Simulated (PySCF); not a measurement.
# isobutyl acetate (C6H12O2): NMR shifts and electronic excitations in gas and solvents

Aim: compute the NMR shifts and electronic excitations of isobutyl acetate (C6H12O2) (`CC(=O)OCC(C)C`), and see what a dielectric continuum does where one was used.

The runs use PySCF 2.14.0, with density-fitted response routines of our own; the level of theory stands in each step. All values are computed, except where a source is named. Atoms count from 0, in the outputs and in this text.

**The experiment to reproduce.**

Muller, Mokrushina, Arlt, J. Chem. Eng. Data 57 (2012) 1231, supporting information reports: dipole moment (phase not stated) 1.871 D.

The runs below are set against these values where they give the same quantity.

**1. The molecule as given**

20 atoms, charge 0, multiplicity 1; geometry from: GFN2-xTB. The atoms were then displaced at random by about 0.01 Å, so the start is not that level's minimum.

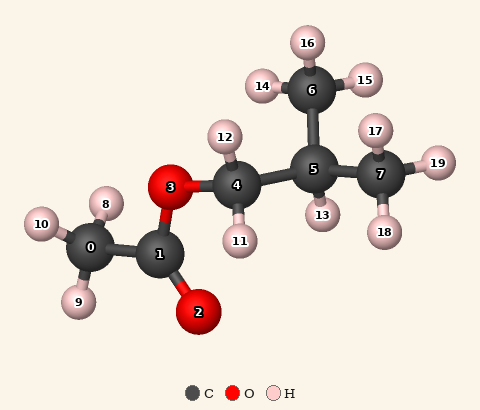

As it starts; carbon dark grey, oxygen red, hydrogen pink, atoms numbered.

**2. Geometry optimisation at PBE0-D3(BJ)/def2-SVP**

Job settings and geometry (Å):

```
{"job": {"xc": "PBE0", "basis": "def2-SVP", "d3": "d3bj", "grid": 1, "shake": 0.01, "kind": "geom"}, "charge": 0, "multiplicity": 1}
C      3.292600    -0.124670     0.145210
C      1.903080    -0.717830    -0.048790
O      1.527180    -1.758500     0.421460
O      1.179860     0.062120    -0.830470
C     -0.192530    -0.383180    -1.079340
C     -1.135890     0.011990     0.074430
C     -1.186080     1.522570     0.228030
C     -2.502320    -0.571450    -0.183580
H      3.169340     0.839600     0.709440
H      3.904450    -0.786110     0.704360
H      3.701140     0.120290    -0.819550
H     -0.183110    -1.462370    -1.196310
H     -0.517650     0.124340    -2.006960
H     -0.744820    -0.424940     1.004070
H     -0.202210     1.925820     0.358090
H     -1.798110     1.808870     1.099470
H     -1.637740     1.984800    -0.660460
H     -2.939320    -0.181350    -1.101220
H     -2.473700    -1.668700    -0.245690
H     -3.215190    -0.305900     0.638490
```

Command:

```
OMP_NUM_THREADS=1 python probes_run.py task.json out
```

One launch serves the whole session: the jobs run in the order shown.

Standard output:

```text
step   0  E = -385.61615412  max force = 0.036591
step   1  E = -385.62014431  max force = 0.009199
step   2  E = -385.62087329  max force = 0.003351
step   3  E = -385.62089491  max force = 0.003960
step   4  E = -385.62105085  max force = 0.001538
step   5  E = -385.62106346  max force = 0.000322
optimisation converged
```

Wall time 67 s (1 thread of Intel Xeon Platinum 8488C, shared host); peak memory 0.71 GiB.

Step by step:

```
step  energy from step 0 (eV)  largest force component (eV/Å)
   0                   0.0000                          1.8816
   1                  -0.1086                          0.4730
   2                  -0.1284                          0.1723
   3                  -0.1290                          0.2036
   4                  -0.1332                          0.0791
   5                  -0.1336                          0.0166
```

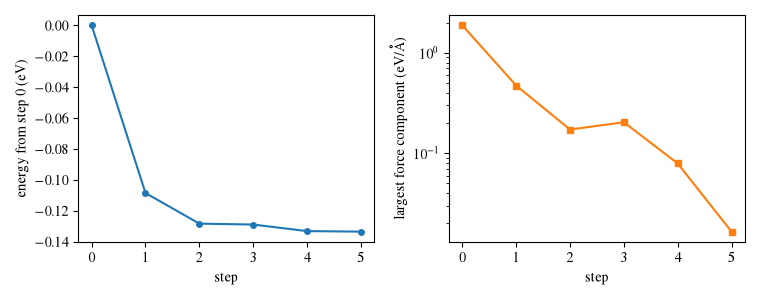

Energy and force, step by step.

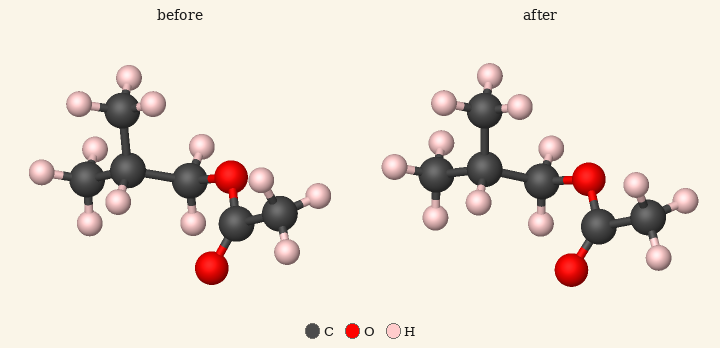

The geometry before (left) and after (right).

Distances of close pairs at the start and the end, largest changes first:

```
  bond  before (Å)  after (Å)  change (Å)
 O3–C4       1.464      1.425      -0.039
 C0–H9       1.060      1.096      +0.035
C6–H14       1.071      1.100      +0.029
 C0–H8       1.124      1.100      -0.024
C0–H10       1.076      1.099      +0.023
 C0–C1       1.523      1.501      -0.023
 C1–O3       1.320      1.342      +0.022
C7–H19       1.120      1.100      -0.020
```

The final coordinates are the input of the step that follows.

```
                         at the end point                value
  point group (found at 0.08 Å tolerance)                   C1
rotational constants (GHz, main isotopes)  3.986, 1.136, 1.020
                        dipole moment (D)                 1.66
```

**3. Nuclear shieldings: PBE0/pcSseg-1 in benzene**

Job settings and geometry (Å):

```
{"job": {"kind": "nmr", "xc": "PBE0", "basis": "pcSseg-1", "solvent": "benzene", "pop": true}, "charge": 0, "multiplicity": 1}
C      3.257669    -0.337297    -0.273425
C      1.847980    -0.851575    -0.260419
O      1.471297    -1.840091     0.312377
O      1.040220    -0.053840    -0.975260
C     -0.340954    -0.402460    -1.012531
C     -1.102848     0.095364     0.208709
C     -0.992957     1.607107     0.357552
C     -2.552532    -0.365026     0.125867
H      3.301057     0.626738     0.254967
H      3.917500    -1.059335     0.219940
H      3.586382    -0.156416    -1.306388
H     -0.434868    -1.495448    -1.101817
H     -0.731475     0.069209    -1.927672
H     -0.640056    -0.384771     1.088083
H      0.057732     1.928795     0.406348
H     -1.498206     1.952926     1.272246
H     -1.460895     2.121960    -0.498553
H     -3.053787     0.056905    -0.761671
H     -2.627154    -1.461947     0.066438
H     -3.119505    -0.038570     1.010520
```

Level: GIAO PBE0/pcSseg-1 NMR shielding, non-relativistic, IEF-PCM benzene.

Standard output:

```text
coarse grid: 16128 points
cycle   1  E = -385.6218630119  dE =  9.386e-01  |g| = 9.018e-01  |ddm| = 3.733e+00
cycle   2  E = -385.3646616824  dE =  2.572e-01  |g| = 1.496e+00  |ddm| = 1.522e+00
cycle   3  E = -385.7675733871  dE = -4.029e-01  |g| = 2.439e-01  |ddm| = 1.068e+00
cycle   4  E = -385.7784869062  dE = -1.091e-02  |g| = 7.121e-02  |ddm| = 1.938e-01
cycle   5  E = -385.7792293127  dE = -7.424e-04  |g| = 2.414e-02  |ddm| = 4.754e-02
cycle   6  E = -385.7793500992  dE = -1.208e-04  |g| = 4.219e-03  |ddm| = 1.727e-02
cycle   7  E = -385.7793536125  dE = -3.513e-06  |g| = 1.155e-03  |ddm| = 3.630e-03
final grid: 154128 points
cycle   8  E = -385.8488896070  dE = -3.350e-05  |g| = 1.436e-02  |ddm| = 3.098e-02
cycle   9  E = -385.8488446077  dE =  4.500e-05  |g| = 2.126e-02  |ddm| = 2.264e-02
cycle  10  E = -385.8489300251  dE = -8.542e-05  |g| = 2.203e-03  |ddm| = 1.337e-02
cycle  11  E = -385.8489309306  dE = -9.055e-07  |g| = 4.177e-04  |ddm| = 1.490e-03
cycle  12  E = -385.8489309554  dE = -2.476e-08  |g| = 1.970e-04  |ddm| = 3.839e-04
cycle  13  E = -385.8489309626  dE = -7.265e-09  |g| = 3.019e-05  |ddm| = 1.439e-04
cycle  14  E = -385.8489309628  dE = -1.884e-10  |g| = 9.215e-06  |ddm| = 3.203e-05
converged SCF energy = -385.8489309628

GIAO shielding tensors (ppm)
atom      isotropic    diamagn.    paramagn.     s11        s22        s33       span
  0 C      162.199     248.283     -86.084    140.256    153.142    193.200     52.944
  1 C        8.542     251.023    -242.481    -91.117     43.311     73.433    164.550
  2 O     -101.564     405.822    -507.386   -387.891   -215.069    298.268    686.159
  3 O      123.290     404.262    -280.972    -60.901    206.504    224.268    285.169
  4 C      112.983     248.977    -135.995     74.228    114.968    149.752     75.525
  5 C      155.994     248.832     -92.837    144.057    159.869    164.056     19.999
  6 C      164.420     249.104     -84.685    149.934    157.953    185.372     35.438
  7 C      165.050     246.900     -81.850    150.210    156.613    188.327     38.117
  8 H       28.983      29.009      -0.026     25.158     28.453     33.338      8.180
  9 H       29.514      26.352       3.162     25.298     27.864     35.380     10.082
 10 H       29.044      26.979       2.065     25.134     28.168     33.829      8.694
 11 H       26.813      33.438      -6.625     22.395     28.572     29.473      7.078
 12 H       28.275      32.531      -4.256     23.515     29.182     32.128      8.613
 13 H       29.468      35.054      -5.586     25.736     28.787     33.880      8.144
 14 H       29.890      32.571      -2.681     24.378     29.684     35.609     11.231
 15 H       30.342      30.794      -0.452     26.175     27.740     37.110     10.936
 16 H       30.802      31.321      -0.519     27.715     28.137     36.554      8.839
 17 H       30.823      29.771       1.051     27.236     28.662     36.571      9.335
 18 H       30.262      29.885       0.377     25.410     28.163     37.214     11.804
 19 H       30.252      29.192       1.059     25.996     27.724     37.035     11.039
```

Wall time 29 s (1 thread of Intel Xeon Platinum 8488C, shared host); peak memory 1.1 GiB.

Shifts follow as δ = σ(reference) − σ, with reference shieldings (ppm) from runs at the same level and on the same kind of geometry: ¹H TMS 31.25, ¹³C TMS 184.9, ¹⁷O H2O 338.8. The references are single molecules in the same continuum, so shifts against H2O, NH3, PH3, H3PO4 or CFCl3 are not on the usual liquid scales and can be off by tens of ppm. Atoms listed in one row are averaged.

```
                       atoms                                  environment  σ (ppm)  δ (ppm)
                          C1                        ester carbonyl carbon      8.5    176.3
                          C4                          sp3 CH2 bonded to O    113.0     71.9
                          C5                                       sp3 CH    156.0     28.9
                          C0                methyl carbon α to a carbonyl    162.2     22.7
                      C6, C7                                methyl carbon    164.7     20.1
                    H11, H12           hydrogen on an sp3 CH2 bonded to O    27.54     3.71
                 H8, H9, H10  hydrogen on a methyl carbon α to a carbonyl    29.18     2.07
                         H13                        hydrogen on an sp3 CH    29.47     1.79
H14, H15, H16, H17, H18, H19                  hydrogen on a methyl carbon    30.40     0.86
                          O2                        ester carbonyl oxygen   -101.6    440.3
                          O3                          ester alkoxy oxygen    123.3    215.5
```

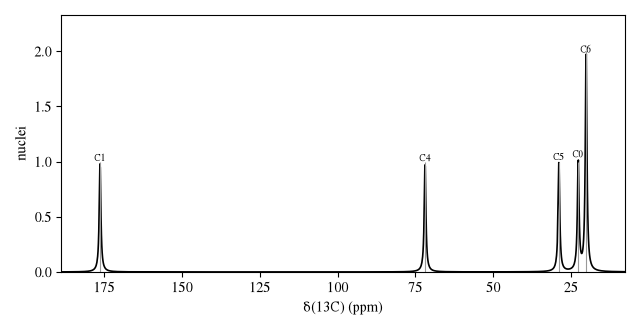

¹³C lines at the computed shifts, without couplings. Lines are broadened to a width of 0.62 ppm (Lorentzian).

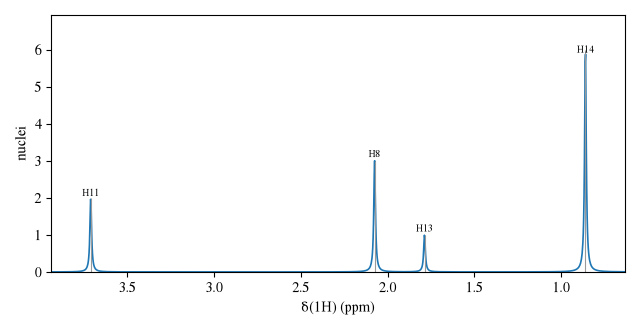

¹H lines at the computed shifts, without couplings. Lines are broadened to a width of 0.01 ppm (Lorentzian).

Charges from the same density, by scheme (e):

```
 atoms  Mulliken    IAO  Hirshfeld  ESP fit
    C0     -0.25  -0.47      -0.12    -0.68
    C1      0.38   0.53       0.22     0.89
    O2     -0.44  -0.49      -0.28    -0.60
    O3     -0.48  -0.35      -0.10    -0.43
    C4      0.12  -0.06       0.00    -0.08
    C5     -0.41  -0.10      -0.03     0.42
C6, C7     -0.24  -0.41      -0.12    -0.59
```

ESP fit charges:

C0 -0.68; C1 0.89; O2 -0.60; O3 -0.43; C4 -0.08; C5 0.42; C6 -0.52; C7 -0.67; H8 0.20; H9 0.19; H10 0.19; H11 0.10; H12 0.11; H13 0.02; H14 0.12; H15 0.13; H16 0.14; H17 0.16; H18 0.15; H19 0.18

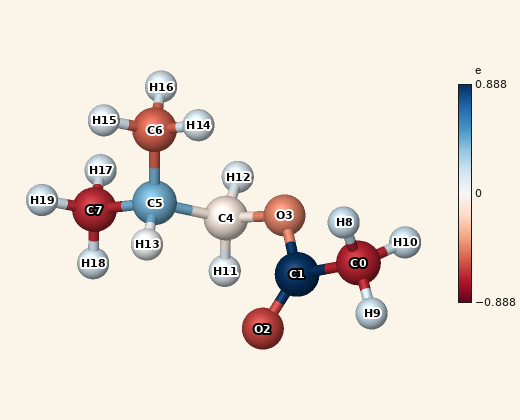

ESP fit charges, as colours on the atoms.

Mayer bond orders: C0–C1 1.01, C1–O2 1.93, C1–O3 1.09, O3–C4 0.84, C4–C5 1.00, C5–C6 1.02, C5–C7 1.04.

**4. Nuclear shieldings: PBE0/pcSseg-1 in chloroform**

Same as in step 3 but for these lines:

```diff
@@ -1,2 +1,2 @@
-{"job": {"kind": "nmr", "xc": "PBE0", "basis": "pcSseg-1", "solvent": "benzene", "pop": true}, "charge": 0, "multiplicity": 1}
+{"job": {"kind": "nmr", "xc": "PBE0", "basis": "pcSseg-1", "solvent": "chloroform", "pop": false}, "charge": 0, "multiplicity": 1}
 C      3.257669    -0.337297    -0.273425
```

Method: GIAO PBE0/pcSseg-1 NMR shielding, non-relativistic, IEF-PCM chloroform.

Standard output:

```text
coarse grid: 16128 points
cycle   1  E = -385.6264528478  dE =  9.341e-01  |g| = 8.974e-01  |ddm| = 3.733e+00
cycle   2  E = -385.3882344734  dE =  2.382e-01  |g| = 1.461e+00  |ddm| = 1.461e+00
cycle   3  E = -385.7713543661  dE = -3.831e-01  |g| = 2.261e-01  |ddm| = 1.009e+00
cycle   4  E = -385.7806841360  dE = -9.330e-03  |g| = 6.810e-02  |ddm| = 1.780e-01
cycle   5  E = -385.7813649597  dE = -6.808e-04  |g| = 2.299e-02  |ddm| = 4.510e-02
cycle   6  E = -385.7814735324  dE = -1.086e-04  |g| = 3.987e-03  |ddm| = 1.633e-02
cycle   7  E = -385.7814766645  dE = -3.132e-06  |g| = 1.086e-03  |ddm| = 3.358e-03
final grid: 154128 points
cycle   8  E = -385.8510075577  dE = -3.400e-05  |g| = 1.426e-02  |ddm| = 3.096e-02
cycle   9  E = -385.8509649232  dE =  4.263e-05  |g| = 2.092e-02  |ddm| = 2.223e-02
cycle  10  E = -385.8510475760  dE = -8.265e-05  |g| = 2.027e-03  |ddm| = 1.297e-02
cycle  11  E = -385.8510483486  dE = -7.725e-07  |g| = 3.833e-04  |ddm| = 1.358e-03
cycle  12  E = -385.8510483681  dE = -1.955e-08  |g| = 2.008e-04  |ddm| = 3.611e-04
cycle  13  E = -385.8510483755  dE = -7.428e-09  |g| = 2.863e-05  |ddm| = 1.404e-04
cycle  14  E = -385.8510483757  dE = -1.671e-10  |g| = 8.830e-06  |ddm| = 2.951e-05
converged SCF energy = -385.8510483757

GIAO shielding tensors (ppm)
atom      isotropic    diamagn.    paramagn.     s11        s22        s33       span
  0 C      162.117     248.238     -86.121    140.250    152.546    193.556     53.306
  1 C        7.498     250.947    -243.449    -90.810     39.757     73.546    164.356
  2 O      -93.582     406.269    -499.851   -375.494   -204.600    299.349    674.843
  3 O      122.548     404.377    -281.829    -62.705    205.255    225.095    287.800
  4 C      112.988     249.096    -136.108     74.086    115.076    149.803     75.717
  5 C      155.871     248.801     -92.930    143.900    159.853    163.860     19.960
  6 C      164.671     249.216     -84.545    150.214    158.129    185.671     35.457
  7 C      165.278     246.960     -81.682    150.418    156.874    188.541     38.123
  8 H       28.899      28.881       0.018     25.061     28.338     33.299      8.238
  9 H       29.501      26.279       3.222     25.271     27.841     35.389     10.118
 10 H       28.977      26.865       2.112     25.052     28.079     33.799      8.747
 11 H       26.821      33.486      -6.665     22.396     28.595     29.473      7.077
 12 H       28.201      32.475      -4.274     23.442     29.082     32.078      8.636
 13 H       29.502      35.120      -5.618     25.774     28.834     33.897      8.123
 14 H       29.904      32.605      -2.701     24.384     29.700     35.627     11.243
 15 H       30.322      30.789      -0.467     26.141     27.721     37.104     10.963
 16 H       30.771      31.311      -0.540     27.670     28.101     36.541      8.871
 17 H       30.783      29.742       1.041     27.174     28.622     36.554      9.380
 18 H       30.264      29.897       0.368     25.399     28.172     37.223     11.824
 19 H       30.240      29.187       1.053     25.974     27.715     37.030     11.055
```

It took 27 s on 1 thread of Intel Xeon Platinum 8488C, shared host; peak memory 1.1 GiB.

Key values: δ C1 177.7, C4 72.2, C5 29.3, C0 23.0, H11 3.74, H8 2.12 ppm (means over like atoms).

(Part 1 of 2 ends here.)
